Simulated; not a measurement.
# Ta2CoO6 (P4_2/mnm): further runs on one cell

Aim: for Ta2CoO6 (P4_2/mnm) in the cell below, make these runs: band edges over the zone; levels beside the band edges.

Method: DFT PBE+U (U_eff = 3.3 eV on Co 3d), scalar-relativistic, plane waves, PAW.

**What is known from experiment.**

Measured properties of trirutile $\mathrm{CoTa_2O_6}$

Q: What are the cell dimensions?
A: Rietveld refinement of X-ray data from a solid-state synthesised powder at room temperature gives $a = 4.7375 \pm 0.0004$ Å, $c = 9.1764 \pm 0.0009$ Å and $V = 205.95 \pm 0.05$ Å$^3$ in $P4_2/mnm$, with $Z = 2$ [1]. Thermal expansion and zero-point motion make this volume somewhat larger than that of a static lattice.

Q: Are the refined bond lengths a good test?
A: No. The same refinement gives Co–O distances of $1.878$ Å (two) and $1.953$ Å (four), and two Ta–O distances of $2.133$ Å [1]. Octahedral $\mathrm{Co^{2+}}$–O bonds are usually near $2.1$ Å and $\mathrm{Ta^{5+}}$–O bonds near $2.0$ Å, so the oxygen positions are doubtful.

Q: How large is the band gap?
A: Diffuse reflectance of the un-nitrided powder, read from a Tauc plot as a direct gap, gives $3.22$ eV [1]. This is an optical gap: electron–hole attraction and lattice motion both place it below the quasiparticle gap of the static crystal.

Q: Which infrared bands are seen?
A: Powder in a KBr pellet absorbs at $476$, $640$ and $870$ cm$^{-1}$, assigned to Co–O stretching, Ta–O–Ta bending and Ta–O stretching respectively; nitrided samples give similar spectra [1].

Q: What does photoemission show?
A: The Co $2p_{3/2}$ peak lies at about $780.88$ eV, with C $1s$ set to $284.8$ eV. It moves very slightly on nitridation, which the source takes as a sign that $\mathrm{Co^{2+}}$ is retained [1].

Sources

[1] "Defect Engineered Room-Temperature Ferromagnetism in Quasi-Two-Dimensional Nitrided CoTa2O6" (2021, arXiv:2104.07804)

This is context; the session makes no direct comparison.

## 1. Starting point

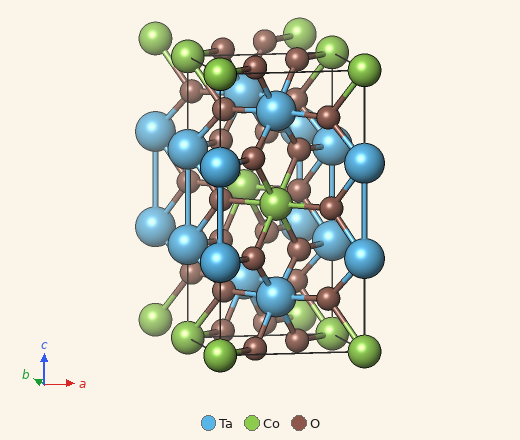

Start, viewed slightly off an axis; tantalum blue, cobalt green, oxygen brown. 1×2×1 cells are drawn. Atoms on the faces are drawn again on the opposite ones.

As a file:

```
CELL_PARAMETERS angstrom
4.80403 0.00000 0.00000
0.00000 4.80403 0.00000
0.00000 0.00000 9.20446
ATOMIC_POSITIONS crystal
Ta 0.00000 0.00000 0.33063
Ta 0.50000 0.50000 0.83063
Ta 0.50000 0.50000 0.16937
Ta 0.00000 0.00000 0.66937
Co 0.00000 0.00000 0.00000
Co 0.50000 0.50000 0.50000
O 0.31236 0.31236 0.00000
O 0.18764 0.81236 0.50000
O 0.68764 0.68764 0.00000
O 0.81236 0.18764 0.50000
O 0.29482 0.29482 0.32234
O 0.20518 0.79482 0.82234
O 0.70518 0.70518 0.32234
O 0.79482 0.20518 0.82234
O 0.79482 0.20518 0.17766
O 0.70518 0.70518 0.67766
O 0.20518 0.79482 0.17766
O 0.29482 0.29482 0.67766
```

This cell comes from an earlier session at PBE+U (U_eff = 3.3 eV on Co 3d): 11.802 Å³/atom at 0.00 GPa, on a 4×4×2 mesh.

## 2. Band edges over the zone

input.yaml reads:

```yaml
crystal:
  lattice:
    - [4.8040291048, 0.0, 0.0]
    - [0.0, 4.8040291048, 0.0]
    - [0.0, 0.0, 9.2044645643]
  atoms:
    - { symbol: Ta, position: [0.0, 0.0, 0.3306261506] }
    - { symbol: Ta, position: [0.5, 0.5, 0.8306261506] }
    - { symbol: Ta, position: [0.5, 0.5, 0.1693738494] }
    - { symbol: Ta, position: [0.0, 0.0, 0.6693738494] }
    - { symbol: Co, position: [0.0, 0.0, 0.0], spin: 2.85 }
    - { symbol: Co, position: [0.5, 0.5, 0.5], spin: 2.85 }
    - { symbol: O, position: [0.312362629, 0.312362629, 0.0] }
    - { symbol: O, position: [0.187637371, 0.812362629, 0.5] }
    - { symbol: O, position: [0.687637371, 0.687637371, 0.0] }
    - { symbol: O, position: [0.812362629, 0.187637371, 0.5] }
    - { symbol: O, position: [0.2948202168, 0.2948202168, 0.3223415421] }
    - { symbol: O, position: [0.2051797832, 0.7948202168, 0.8223415421] }
    - { symbol: O, position: [0.7051797832, 0.7051797832, 0.3223415421] }
    - { symbol: O, position: [0.7948202168, 0.2051797832, 0.8223415421] }
    - { symbol: O, position: [0.7948202168, 0.2051797832, 0.1776584579] }
    - { symbol: O, position: [0.7051797832, 0.7051797832, 0.6776584579] }
    - { symbol: O, position: [0.2051797832, 0.7948202168, 0.1776584579] }
    - { symbol: O, position: [0.2948202168, 0.2948202168, 0.6776584579] }
basis:
  ecutwfc: 420
  ecutrho_ratio: 4
kpoints:
  mp_grid: { grid: [4, 4, 2] }
  band_path: { path: [VBM, CBM], npoints: 2 }
hamiltonian:
  xc: pbe
  hubbard: { sites: [{ species: Co, l: d, u_eff: 3.3 }] }
scf:
  occupations: { method: gaussian, width: 0.05 }
  lower_state_search: "off"
output:
  forces: true
  stress: true
  eigenvalues: true
  populations: true
  hubbard: { sites: [{ species: Co, l: d }] }
magnetization:
  spin_polarized: true
checkpoint:
  read: start.run
  write: ck
  compress: false
  write_wavefunctions: false
  write_every: 100000
```

start.run is the folder with the converged state of an earlier run on this cell.

Command:

```
$ dft run input.yaml --threads 8 --pin off --max-ram 22528MiB --backend cpu --events-out ev --progress --plain --runs-dir out
```

What it wrote:

```text
Warning: RAYON_NUM_THREADS=8 ignored (pool sized by the plan → 8); use --threads N
Ta: projections on atomic orbitals take those of the free atom [Kr 4d10 4f14] 5s2 5p6 5d3 6s2, of charge +0.00 (hamiltonian.pseudopotentials.projection_atoms); the dataset's partial waves leave at most 6.0e-5 of an orbital's norm unspanned inside its sphere
Co: projections on atomic orbitals take those of the free atom [Ne] 3s2 3p6 3d7 4s2, of charge +0.00 (hamiltonian.pseudopotentials.projection_atoms); the dataset's partial waves leave at most 1.4e-6 of an orbital's norm unspanned inside its sphere
O: projections on atomic orbitals take those of the free atom [He] 2s2 2p4, of charge +0.00 (hamiltonian.pseudopotentials.projection_atoms); the dataset's partial waves leave at most 1.9e-8 of an orbital's norm unspanned inside its sphere
Engine: dft, x86_64-unknown-linux-gnu
Pseudopotentials: kind: paw
Pseudopotential: Ta, paw, valence charge 13, recommended cutoff 420 eV (normal), Ta.paw
Pseudopotential: Co, paw, valence charge 17, recommended cutoff 420 eV (normal), Co.paw
Pseudopotential: O, paw, valence charge 6, recommended cutoff 420 eV (normal), O.paw
Functional definition: PBE
  parameter kappa = 0.804
  parameter beta = 0.06672455060314922
  exchange = pbe_x(kappa = kappa, mu = beta*pi^2/3)
  correlation = pbe_c(beta = beta)
Crystal: 18 atoms, lattice volume = 212.427 Å³
Basis set: ecut = 420 eV, 4139 PW (Γ), exchange–correlation on 72×72×128 points (8 copies of the dense FFT grid, shifted against one another)
Bands: 100, of which v1, the nominal top of the filled ones, is band 79 counted from 1 (78 counted from 0)
Symmetry: 16 space group operations
Space group: P42/mnm (ITA 136), of the structure as read, at distance tolerance 6.0e-5 Å
Magnetic group: BNS 136.495 (UNI 1155), of the structure as read, at distance tolerance 6.0e-5 Å
k-points: 12 of 32
Non-local potential: Ta, projectors of the file, l = 0: 3, l = 1: 2, l = 2: 2, l = 3: 1
Non-local potential: Co, projectors of the file, l = 0: 3, l = 1: 2, l = 2: 3, l = 3: 1
Non-local potential: O, projectors of the file, l = 0: 2, l = 1: 2, l = 2: 1
PAW form: soft (Blöchl's): semilocal exchange-correlation on the pseudo side does not see the compensation charge
PAW one-centre angular grid: Ta, 590 points (default); XC on 64 Gauss nodes
PAW one-centre angular grid: Co, 590 points (default); XC on 64 Gauss nodes
PAW one-centre angular grid: O, 110 points (default); XC on 64 Gauss nodes
Initial density: read from a saved state, or passed on in memory by an earlier SCF of this step, an earlier step, the calling program or the single point that the run made first
Starting moments: Σ|m| = 5.7 μB on 2 of 18 sites; this step starts from the density that it was given
Initial wavefunctions: pseudopotential atomic-orbital guess
Functional: x = pbe(κ = 0.804, μ = 0.2195149727645171), c = pbe(β = 0.06672455060314922)
iter 1 solved again at ethr=3.83e-8 eV; its pass at ethr=3.10e-3 eV (dr2=6.04e-5 eV) is discarded
SCF iter   1: F=—  HF=-56802.158663 eV  |F-HF|=—  |Δ(HF+E_count)|=         —  Δρ=2.46e-7 (↑2.21e-7 ↓2.46e-7)  dr2=1.68e-10  dr2_m=4.30e-11  M=6.000 μB ∫|m|=6.068 μB  β_m=0.30  ethr=3.83e-8  ⟨swp⟩=4.1  Hψ=16354  notcnv=0
eigensolver tolerance schedule: the retry pair's looser diagonalisation over-reported the residual by 360464.15 of it (diagonalisation noise at an unbounded share of the residual, at the tolerance the schedule requests for it); recorded, not acted on — ethr = c·dr2/N_el stays at c = 1.0e-1
preconditioner: auto → Resta (q_TF=auto, 2.597 Å⁻¹)  ε∞=6.7  [insulator: Δε(μ)=2.806 eV  Ē_g=11.217 eV  σ=0.050 eV  W_gap=1.00  n_scr=54 (ndim 8)  ℏωp=26.7 eV  f_vac=0.048  D(μ)=0.00/eV (n_scr^D=0)  ε∞_Penn≈6.7]
spin=Collinear: Resta preconditioning applied to the charge; magnetization (m = ρ↑ − ρ↓) channel mixes plain (no charge-response kernel on spin).
SCF iter   2: F=-56802.158663 eV  HF=-56802.158663 eV  |F-HF|=2.18e-11  |Δ(HF+E_count)|=   5.79e-8  Δρ=2.77e-7 (↑1.37e-7 ↓2.77e-7)  dr2=1.02e-10  dr2_m=3.03e-11  M=6.000 μB ∫|m|=6.068 μB  ethr=1.00e-12  ⟨swp⟩=7.7  Hψ=8314  notcnv=0
SCF 1 converged in 2 iterations: F = -56802.158663 eV  dr2 = 1.02e-10
NSCF: frozen V_eff on 40 k-points
NSCF: frozen V_eff on 40 k-points
NSCF: frozen V_eff on 40 k-points
NSCF: frozen V_eff on 40 k-points
NSCF: frozen V_eff on 13 k-points
NSCF: frozen V_eff on 19 k-points
NSCF: frozen V_eff on 18 k-points
NSCF: frozen V_eff on 11 k-points
NSCF: frozen V_eff on 11 k-points
NSCF: frozen V_eff on 4 k-points
NSCF: frozen V_eff on 11 k-points
NSCF: frozen V_eff on 5 k-points
NSCF: frozen V_eff on 3 k-points
SCF converged after 2 iterations
Magnetization: 6.0000 μB (82.0000 up, 76.0000 down)
Absolute magnetization: 6.0637 μB (∫|ρ↑−ρ↓|, with the PAW one-centre terms)
Spin contamination: 0.0119 ħ² per cell (⟨S²⟩ above its minimum at these occupations)
Per-site moments (μB) at R_I (Å): [(0.01016643066986017, 0.8172906464772863), (0.010166430669860813, 0.8172906464772863), (0.010166430669860135, 0.8172906464772863), (0.010166430669860442, 0.8172906464772864), (2.5931740555816836, 0.8753941701146453), (2.5931740555816805, 0.8753941701146453), (0.026707811498074198, 0.8307105500900245), (0.026707811498073882, 0.8307105500900245), (0.026707811498074167, 0.8307105500900245), (0.026707811498074278, 0.8307105500900245), (0.03308031435618808, 0.8172906464772866), (0.033080314356188426, 0.8172906464772864), (0.033080314356188134, 0.8172906464772863), (0.03308031435618838, 0.8172906464772864), (0.033080314356188224, 0.8172906464772863), (0.033080314356188155, 0.8172906464772863), (0.033080314356188106, 0.8172906464772863), (0.03308031435618823, 0.8172906464772866)]
Free energy (F): -56802.158663 eV
Harris-Foulkes:  -56802.158663 eV  (|F-HF|=2.18e-11)
Internal energy: -56802.158663 eV  (E = F + TS)
E sigma→0 (E₀):  -56802.158663 eV
Fermi energy:    10.743408 eV
--- Per-component energies (eV) ---
  E_band       = -1610.021960
  E_kinetic    = 4428.980064
  E_local      = -14931.701361  (includes V_loc(G=0)·N_el)
  E_nonlocal   = 1562.069377
  E_hartree    = 5775.512129
  E_xc         = -2062.133292
  E_vxc        = -2335.708849  (∫ρ·V_xc dr)
  E_hubbard    = 1.019920  (on-site DFT+U / exact-exchange correction)
  E_vhub       = -21.833362  (the Hubbard potential's part of the band-sum identity)
  E_paw        = -38520.109353  (= ΣΔE_a)
  E_vpaw       = -1862.881554  (= ΣTr[D̂ρ^β])
  E_aug_tail   = 0.029534  (compensation charges beyond the density's cutoff)
  E_ewald      = -13055.825682
  E_smearing   = -0.000000  (= −TS)
  E_closure    = 0.000000  (closes the sum)
  Σ components = -56802.158663   (vs F -56802.158663, Δ=0.00e0)
--- Forces (eV/Å), atoms counted from 1 ---
  atom   1  Ta    -0.00000000     0.00000000     0.00241055
  atom   2  Ta     0.00000000     0.00000000     0.00241055
  atom   3  Ta     0.00000000     0.00000000    -0.00241055
  atom   4  Ta    -0.00000000     0.00000000    -0.00241055
  atom   5  Co     0.00000000    -0.00000000     0.00000000
  atom   6  Co     0.00000000     0.00000000     0.00000000
  atom   7  O      0.00556365     0.00556365     0.00000000
  atom   8  O     -0.00556365     0.00556365     0.00000000
  atom   9  O     -0.00556365    -0.00556365     0.00000000
  atom  10  O      0.00556365    -0.00556365     0.00000000
  atom  11  O     -0.00238389    -0.00238389     0.00167393
  atom  12  O      0.00238389    -0.00238389     0.00167393
  atom  13  O      0.00238389     0.00238389     0.00167393
  atom  14  O     -0.00238389     0.00238389     0.00167393
  atom  15  O     -0.00238389     0.00238389    -0.00167393
  atom  16  O      0.00238389     0.00238389    -0.00167393
  atom  17  O      0.00238389    -0.00238389    -0.00167393
  atom  18  O     -0.00238389    -0.00238389    -0.00167393
  max |Σ_I F_I| component: 9.97e-18 eV/Å
--- Stress (GPa, compression-positive) ---
       -0.024211       0.000000       0.000000
        0.000000      -0.024211       0.000000
        0.000000       0.000000       0.040701
  P = ⅓ Tr σ = -0.0026 GPa (-0.026 kbar)
--- Band table (eV; the first three rows and the last of 24) ---
  k-point 0 ↑: bands = ["-86.3897", "-86.3897", "-58.4729", "-58.4694", "-58.4630", "-58.4594", "-49.9710", "-49.9710", "-49.7844", "-49.7844", "-49.2086", "-49.2086", "-25.2460", "-25.2226", "-25.0532", "-25.0532", "-25.0147", "-25.0147", "-24.9776", "-24.9515", "-24.9425", "-24.9425", "-24.9055", "-24.9055", "-8.8945", "-8.2371", "-7.9736", "-7.6903", "-7.6903", "-7.6475", "-7.6451", "-7.2428", "-7.2428", "-7.2241", "-6.9457", "-6.9457", "2.9317", "3.2729", "3.9128", "4.0810", "4.1220", "4.1660", "4.4982", "4.6782", "4.6782", "4.8245", "4.8388", "4.8388", "4.8893", "4.9656", "4.9656", "5.0761", "5.2253", "5.5666", "5.8233", "5.9063", "6.2396", "6.2396", "6.5260", "6.5260", "6.8936", "6.8936", "6.9238", "7.0865", "7.1423", "7.3020", "7.5712", "7.5815", "7.5815", "7.7343", "7.7343", "7.8103", "7.8103", "8.1880", "8.2539", "8.3300", "8.4931", "8.5882", "8.5882", "9.2330", "9.2764", "9.2764", "12.2121", "12.6596", "13.1218", "13.1402", "13.4510", "13.6147", "13.7326", "13.7326", "13.9895", "13.9895", "14.8473", "14.8952", "15.2797", "16.5296", "17.3253", "17.3806", "17.8986", "18.2678"]
  k-point 1 ↑: bands = ["-86.3897", "-86.3897", "-58.4713", "-58.4713", "-58.4610", "-58.4610", "-49.9710", "-49.9710", "-49.7844", "-49.7844", "-49.2086", "-49.2086", "-25.2341", "-25.2341", "-25.0469", "-25.0469", "-25.0258", "-25.0258", "-24.9648", "-24.9648", "-24.9303", "-24.9303", "-24.9130", "-24.9130", "-8.6550", "-8.6550", "-7.7728", "-7.7728", "-7.6938", "-7.6938", "-7.3820", "-7.3820", "-7.2335", "-7.2335", "-6.9515", "-6.9515", "3.3149", "3.3149", "3.5609", "3.5609", "4.2838", "4.2838", "4.3299", "4.3299", "4.6348", "4.6348", "4.7381", "4.7381", "5.1772", "5.1772", "5.2567", "5.2567", "5.6201", "5.6201", "5.8310", "5.8310", "6.2634", "6.2634", "6.7631", "6.7631", "6.8855", "6.8855", "6.9676", "6.9676", "7.2722", "7.2722", "7.2726", "7.2726", "7.5228", "7.5228", "7.7889", "7.7889", "7.8972", "7.8972", "8.1949", "8.1949", "8.6886", "8.6886", "9.0542", "9.0542", "9.1712", "9.1712", "12.6430", "12.6430", "12.9579", "12.9579", "13.4926", "13.4926", "13.6833", "13.6833", "14.0445", "14.0445", "15.1051", "15.1051", "15.8110", "15.8110", "16.8866", "16.8866", "18.2960", "18.2960"]
  k-point 2 ↑: bands = ["-86.3897", "-86.3897", "-58.4723", "-58.4699", "-58.4625", "-58.4600", "-49.9710", "-49.9710", "-49.7844", "-49.7844", "-49.2086", "-49.2086", "-25.2455", "-25.2300", "-25.0379", "-25.0362", "-25.0146", "-25.0073", "-24.9776", "-24.9567", "-24.9561", "-24.9444", "-24.9176", "-24.9101", "-8.7007", "-8.1170", "-7.9811", "-7.9298", "-7.8168", "-7.6786", "-7.3142", "-7.3031", "-7.2837", "-7.2476", "-7.1324", "-6.9367", "3.3275", "3.5368", "3.9919", "4.0354", "4.2076", "4.2802", "4.4065", "4.4972", "4.5866", "4.7284", "4.7663", "4.8507", "4.9640", "5.0900", "5.1075", "5.1867", "5.2680", "5.6128", "5.6311", "5.8761", "6.0193", "6.1278", "6.4549", "6.4641", "6.6335", "6.6979", "7.0388", "7.1429", "7.2190", "7.3716", "7.4304", "7.4339", "7.4433", "7.6380", "7.6690", "7.9536", "7.9812", "8.0633", "8.3987", "8.4901", "8.5510", "8.5597", "8.9023", "9.0083", "9.0799", "9.1026", "12.2547", "12.8346", "12.9522", "13.1237", "13.4328", "13.4621", "13.6038", "13.7547", "14.1390", "14.3682", "14.6107", "15.0560", "15.7326", "16.3908", "17.5777", "17.6044", "17.6743", "18.1464"]
  k-point 11 ↓: bands = ["-83.1082", "-83.1082", "-58.4610", "-58.4610", "-58.4512", "-58.4512", "-46.5334", "-46.5334", "-46.5147", "-46.5147", "-46.2863", "-46.2863", "-25.2128", "-25.2128", "-25.0435", "-25.0435", "-25.0211", "-25.0211", "-24.9457", "-24.9457", "-24.9129", "-24.9129", "-24.8973", "-24.8973", "-8.2348", "-8.2348", "-7.9209", "-7.9209", "-7.6932", "-7.6932", "-7.2572", "-7.2572", "-7.2372", "-7.2372", "-6.9478", "-6.9478", "3.4600", "3.4600", "4.0099", "4.0099", "4.5095", "4.5095", "4.5336", "4.5336", "4.7867", "4.7867", "5.2187", "5.2187", "5.8585", "5.8585", "6.4660", "6.4660", "6.6505", "6.6505", "6.8464", "6.8464", "7.1155", "7.1155", "7.2363", "7.2363", "7.2944", "7.2944", "7.6306", "7.6306", "7.6701", "7.6701", "8.0244", "8.0244", "8.2971", "8.2971", "8.4880", "8.4880", "8.6581", "8.6581", "8.8705", "8.8705", "12.4863", "12.4863", "12.5033", "12.5033", "12.7488", "12.7488", "13.4164", "13.4164", "13.5464", "13.5464", "13.6177", "13.6177", "14.1302", "14.1302", "14.2267", "14.2267", "14.3012", "14.3012", "16.8215", "16.8215", "17.8870", "17.8870", "17.9095", "17.9095"]
Occupation matrices written to <dir>
--- Löwdin populations: 18 sites ---
  site symbol       q [e]    m [muB]
     0     Ta     11.2620     0.0241
     1     Ta     11.2620     0.0241
     2     Ta     11.2620     0.0241
     3     Ta     11.2620     0.0241
     4     Co     15.6854     2.7012
     5     Co     15.6854     2.7012
     6      O      6.7447     0.0351
     7      O      6.7447     0.0351
     8      O      6.7447     0.0351
     9      O      6.7447     0.0351
    10      O      6.7359     0.0432
    11      O      6.7359     0.0432
    12      O      6.7359     0.0432
    13      O      6.7359     0.0432
    14      O      6.7359     0.0432
    15      O      6.7359     0.0432
    16      O      6.7359     0.0432
    17      O      6.7359     0.0432
  spilling = 0.004528 (of n_electrons = 158.000000)
--- Occupation matrices: 2 shells (run DFT+U table (all-electron-ortho-atomic); ε = 9.64e-4) ---
  Co4 d_3D: site group D2h (mmm)
  Co4 d_3D up     Tr n = 4.9703  λ = 0.989 0.992 0.994 0.997 0.998  [xy 0.98 Ag(1.00) | xz 0.50 B3g(1.00) | z2 0.98 Ag(1.00) | 2× x2-y2 0.50 B2g(0.50)]
  Co4 d_3D dn     Tr n = 2.2640  λ = 0.039 0.121 0.129 0.983 0.993  [x2-y2 1.00 B1g(1.00) | z2 0.58 Ag(1.00) | xz 0.50 B3g(1.00) | xy 0.58 Ag(1.00) | xz 0.50 B2g(1.00)]
  Co5 d_3D: site group D2h (mmm)
  Co5 d_3D up     Tr n = 4.9703  λ = 0.989 0.992 0.994 0.997 0.998  [xy 0.98 Ag(1.00) | xz 0.50 B3g(1.00) | z2 0.98 Ag(1.00) | 2× x2-y2 0.50 B2g(0.50)]
  Co5 d_3D dn     Tr n = 2.2640  λ = 0.039 0.121 0.129 0.983 0.993  [x2-y2 1.00 B1g(1.00) | z2 0.58 Ag(1.00) | xz 0.50 B3g(1.00) | xy 0.58 Ag(1.00) | xz 0.50 B2g(1.00)]
  Tr n, λ and their labels are of the run-group-symmetrised matrices; stabiliser: 16 of 32 elements of G0×{1,Θ} (closed), max defect 2.2e-15 at τ = 2.0e-4
```

Run time: 22 s. Hardware: 8 threads of Intel Xeon 6975P-C (Granite Rapids), shared host; peak memory 2.2 GiB.

In short: volume 11.802 Å³/atom, pressure 0.00 GPa, mesh gap 2.81 eV, moments in the atoms' spheres Co 2.59 μB.

[end of part 1 of 2]
